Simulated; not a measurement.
# Geometry relaxation, with input and output: Ga15FeO24 (part 1 of 4)

- system: Ga15FeO24 (defect cell, 40 atoms in the cell)
- method: DFT PBE, scalar-relativistic, plane waves, PAW, spin-polarised

The structure derives from a Materials Project entry. It belongs to a series of runs on one base structure; here: Fe on a Ga site (i), charge +0, atoms relaxed at the host's cell, started again with a moment of 1 μB. Figures and captions count atoms from 1; the log counts them from 0 in places.

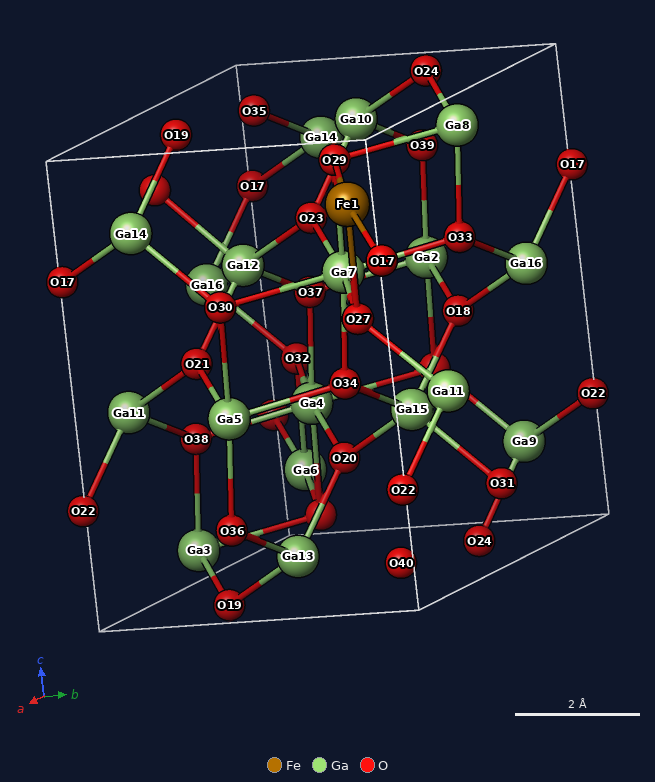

*The starting structure (ball-and-stick view of the cell of the calculation, seen slightly off an axis; atoms are numbered from 1 in the order of the input).*

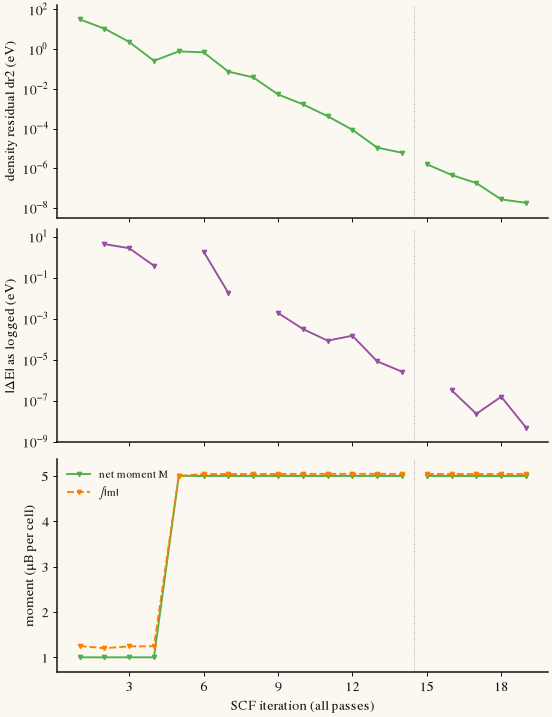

*Convergence of the self-consistent field: density residual dr2, size of the energy change and magnetic moment against the SCF iteration. The dotted lines part the SCF passes of the relaxation: geometry steps, rejected trials and re-solves on a re-selected basis.*

The passes take 14 and 5 iterations. The net moment goes from 1.0 to 5.0 μB per cell.

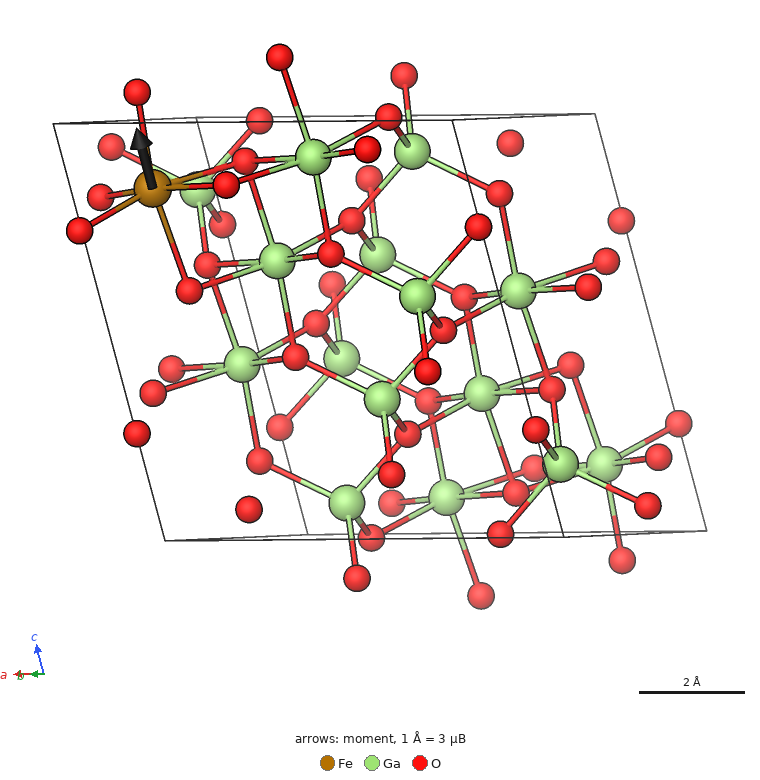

*Magnetic moments of the sites as black arrows (ball-and-stick view of the cell of the calculation, seen at an oblique angle; bonded neighbours outside the cell are drawn too); small moments hardly show. The run is collinear, so the axis drawn is arbitrary.*

Site moments: Fe1 (3.76 μB); O39, O40 (0.15 μB); O17 (0.11 μB); O29 (0.08 μB); O27, O28 (0.07 μB). They are counted near the atoms and needn't add up to the moment of the cell. Atoms are counted from 1 in the order of the input.

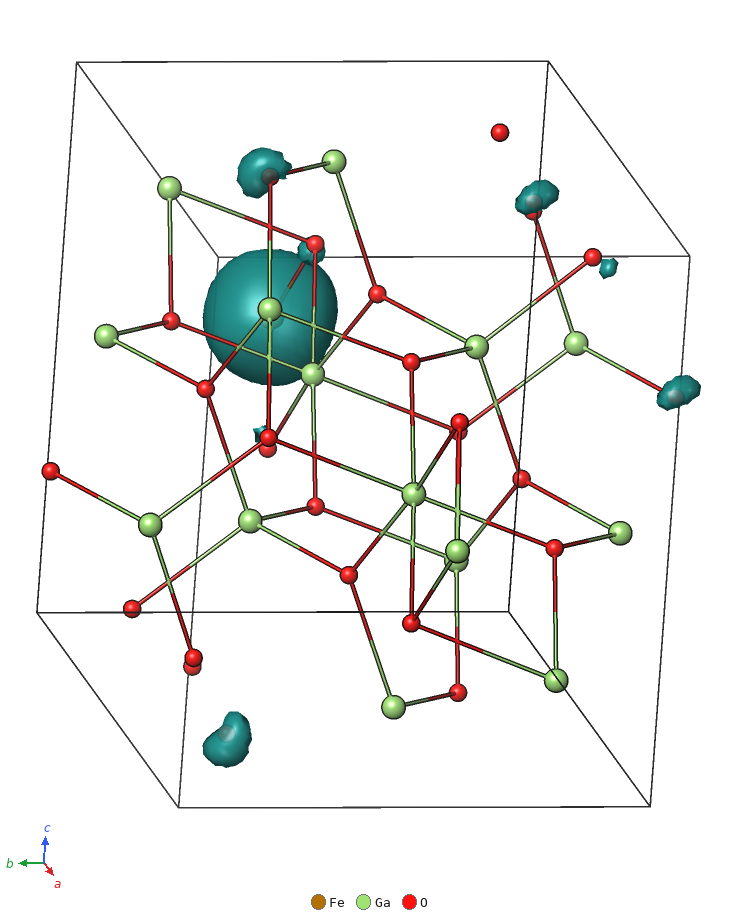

*Isosurface of the spin density (up minus down) at +0.2 e/Å³ (teal), seen at an oblique angle. Sticks mark near contacts. The outline is the calculation cell.*

The largest spin moments sit on Fe: +3.8 μB in one cell of 40 atoms: a single local moment. The cell of the calculation (40 atoms) carries 5.0 μB net. In a PAW calculation such maps are meaningful between the atoms, not at the nuclei.

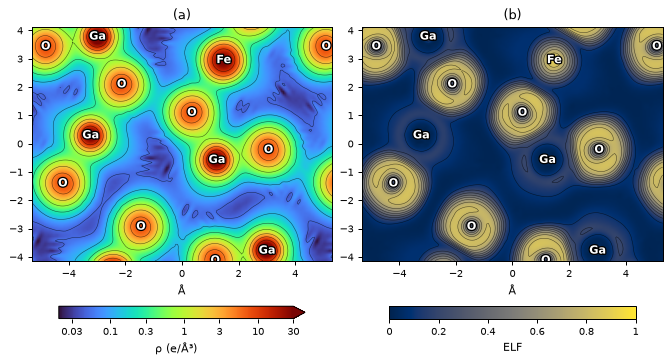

*(a) valence pseudo-density; (b) ELF on the (111) plane of the calculation cell.*

The plane passes through Fe, Ga and O nuclei. Ga–O (1.86 Å): the density is about 0.8 e/Å³ at the midpoint; the ELF is about 0.40 at the midpoint. Ga–O (1.97 Å): ρ is about 0.62 e/Å³ halfway; the ELF is about 0.35 at the midpoint. Ga–O (2.11 Å): ρ is about 0.46 e/Å³ halfway; the ELF is about 0.25 at the midpoint. Fe–O (2.18 Å): the density is about 0.41 e/Å³ at the midpoint; the ELF is about 0.15 at the midpoint. Away from the nuclei the density in this plane falls to 0.02 e/Å³ at its lowest. The strong features right at Fe lie inside the PAW spheres (semicore, d or f shells) and say nothing about bonding.

The input that produced these results follows, with the program's output.

### Input file
```yaml
crystal:
  lattice:
    - [4.8291132753, -1.5416465164, 5.715160944]
    - [6.2270971196, 4.6249395492, 0.0062236436]
    - [-1.3979838443, 6.1665860655, 5.7089373004]
  atoms:
    - { symbol: Fe, position: [0.8554839645, 0.8306822107, 0.8412702127], spin: 1.0 }
    - { symbol: Ga, position: [0.098702958, 0.584992915, 0.5851061844] }
    - { symbol: Ga, position: [0.5971439384, 0.0855938444, 0.0867626348] }
    - { symbol: Ga, position: [0.3491485129, 0.3341061826, 0.3374940537] }
    - { symbol: Ga, position: [0.9001389881, 0.4159396771, 0.4133935572] }
    - { symbol: Ga, position: [0.1504292262, 0.1670305165, 0.1634162421] }
    - { symbol: Ga, position: [0.6519514747, 0.666918514, 0.6633221919] }
    - { symbol: Ga, position: [0.4021003276, 0.9164905678, 0.9132063398] }
    - { symbol: Ga, position: [0.0370761318, 0.7852276925, 0.1720773542] }
    - { symbol: Ga, position: [0.2887373504, 0.5342671306, 0.9205945209] }
    - { symbol: Ga, position: [0.7848793338, 0.0343713521, 0.4206789095] }
    - { symbol: Ga, position: [0.5346978024, 0.2848383496, 0.6709387213] }
    - { symbol: Ga, position: [0.7134765566, 0.4647543909, 0.0802524637] }
    - { symbol: Ga, position: [0.9657535095, 0.2167160834, 0.8298904031] }
    - { symbol: Ga, position: [0.4648672291, 0.7150656581, 0.3305923742] }
    - { symbol: Ga, position: [0.2166152166, 0.9666565179, 0.5789645507] }
    - { symbol: O, position: [1.0021935167, 0.0094927857, 0.7435465285] }
    - { symbol: O, position: [0.2497273069, 0.7589593539, 0.4945303614] }
    - { symbol: O, position: [0.750300158, 0.2573452456, 0.9939513603] }
    - { symbol: O, position: [0.4986999608, 0.5088045591, 0.2441494747] }
    - { symbol: O, position: [0.7506710514, 0.2405816427, 0.507628756] }
    - { symbol: O, position: [0.0008591278, 0.9926168419, 0.2571384842] }
    - { symbol: O, position: [0.5016053797, 0.4923476421, 0.7556426978] }
    - { symbol: O, position: [0.2492626858, 0.7431513965, 0.0056435747] }
    - { symbol: O, position: [0.0881559409, 0.5646414758, 0.3481780916] }
    - { symbol: O, position: [0.3374584824, 0.315737829, 0.0989806963] }
    - { symbol: O, position: [0.8389275259, 0.8127761161, 0.5952167454] }
    - { symbol: O, position: [0.5834506471, 0.0680712077, 0.8505994624] }
    - { symbol: O, position: [0.6593188324, 0.6837233565, 0.9026132613] }
    - { symbol: O, position: [0.9129435635, 0.4353441474, 0.6519828806] }
    - { symbol: O, position: [0.4125076511, 0.9348964275, 0.1528933829] }
    - { symbol: O, position: [0.1621167163, 0.1859883072, 0.4013696236] }
    - { symbol: O, position: [0.4284223442, 0.9012767983, 0.6813102168] }
    - { symbol: O, position: [0.6772818908, 0.6490052399, 0.4321956625] }
    - { symbol: O, position: [0.1770453352, 0.1498509142, 0.9331544766] }
    - { symbol: O, position: [0.9262271039, 0.4006921702, 0.1818855156] }
    - { symbol: O, position: [0.322655591, 0.3507251886, 0.5680724369] }
    - { symbol: O, position: [0.5724453014, 0.1009750002, 0.3181960378] }
    - { symbol: O, position: [0.0763315197, 0.597308212, 0.8181939993] }
    - { symbol: O, position: [0.8229379697, 0.8506029517, 0.0714628075] }
  host:
    lattice:
      - [6.2270971196, -1.5416465164, 0.0062236436]
      - [6.2270971196, 1.5416465164, 0.0062236436]
      - [-1.3979838443, 0.0, 5.7089373004]
    atoms:
      - { symbol: Ga, position: [0.3414969631, 0.3414969631, 0.6858233311] }
      - { symbol: Ga, position: [0.6585030369, 0.6585030369, 0.3141766689] }
      - { symbol: Ga, position: [0.9100736983, 0.9100736983, 0.2052722564] }
      - { symbol: Ga, position: [0.0899263017, 0.0899263017, 0.7947277436] }
      - { symbol: O, position: [0.5039752977, 0.5039752977, 0.7433114352] }
      - { symbol: O, position: [0.4960247023, 0.4960247023, 0.2566885648] }
      - { symbol: O, position: [0.8263047176, 0.8263047176, 0.4356657513] }
      - { symbol: O, position: [0.1736952824, 0.1736952824, 0.5643342487] }
      - { symbol: O, position: [0.1635091202, 0.1635091202, 0.1092019369] }
      - { symbol: O, position: [0.8364908798, 0.8364908798, 0.8907980631] }
basis:
  ecutwfc: 420
  xc_grid: 2
kpoints:
  mp_grid: { grid: [2, 2, 2], shift: [0.5, 0.5, 0.5] }
hamiltonian:
  xc: pbe
scf:
  occupations: { method: gaussian, width: 0.01 }
output:
  forces: true
  stress: false
  eigenvalues: true
  populations: true
  charged_corrections: { defect_position: [0.84903439, 0.83395954, 0.83678894] }
  write_density: true
  write_potential: true
  elf: true
  volumetric_format: npy
magnetization:
  spin_polarized: true
relax:
  adjacent_minimum: "off"
  f_tol: 0.025
  max_steps: 45
```

Launched with:
```bash
dft run input.yaml --threads 4 --pin off --max-ram 8192MiB --backend cpu --events-out ev --progress --plain --runs-dir out
```

### What the program printed
```
Engine: dft, x86_64-unknown-linux-gnu
Pseudopotentials: kind: paw
Pseudopotential: Fe, paw, valence charge 16, recommended cutoff 420 eV (normal), Fe.paw
Pseudopotential: Ga, paw, valence charge 13, recommended cutoff 420 eV (normal), Ga.paw
Pseudopotential: O, paw, valence charge 6, recommended cutoff 420 eV (normal), O.paw
Functional definition: PBE
  parameter kappa = 0.804
  parameter beta = 0.06672455060314922
  exchange = pbe_x(kappa = kappa, mu = beta*pi^2/3)
  correlation = pbe_c(beta = beta)
Crystal: 40 atoms, lattice volume = 438.553 Å³
Basis set: ecut = 420 eV, 8573 PW (Γ), exchange–correlation on 108×108×120 points (8 copies of the dense FFT grid, shifted against one another)
Bands: 218, of which v1, the nominal top of the filled ones, is band 178 counted from 1 (177 counted from 0)
Symmetry: 1 space group operations
Space group: P1 (ITA 1), of the structure as read, at distance tolerance 7.6e-5 Å
Magnetic group: BNS 1.1 (UNI 1), of the structure as read, at distance tolerance 7.6e-5 Å
k-points: 4 of 8 (time reversal used)
Non-local potential: Fe, projectors of the file, l = 0: 3, l = 1: 2, l = 2: 3, l = 3: 1
Non-local potential: Ga, projectors of the file, l = 0: 2, l = 1: 2, l = 2: 3, l = 3: 1
Non-local potential: O, projectors of the file, l = 0: 2, l = 1: 2, l = 2: 1
PAW form: soft (Blöchl's): semilocal exchange-correlation on the pseudo side does not see the compensation charge
PAW one-centre angular grid: Fe, 590 points (default); XC on 64 Gauss nodes
PAW one-centre angular grid: Ga, 590 points (default); XC on 64 Gauss nodes
PAW one-centre angular grid: O, 110 points (default); XC on 64 Gauss nodes
Initial density: superposition of atomic densities (chi_scale 0.1, normalization cell, long waves kept (reshape's long-wave potential 0.07 eV rms))
Starting moments: Σ|m| = 1 μB on 1 of 40 sites
Initial wavefunctions: pseudopotential atomic-orbital guess
Functional: x = pbe(κ = 0.804, μ = 0.2195149727645171), c = pbe(β = 0.06672455060314922)
```

The PBE relaxation behind this (40 atoms in its input) took 6.3 min (wall time) on 4 threads of AMD EPYC (Zen 3), with a peak memory of 2.3 GiB. The machine was shared, and the program was a development build.
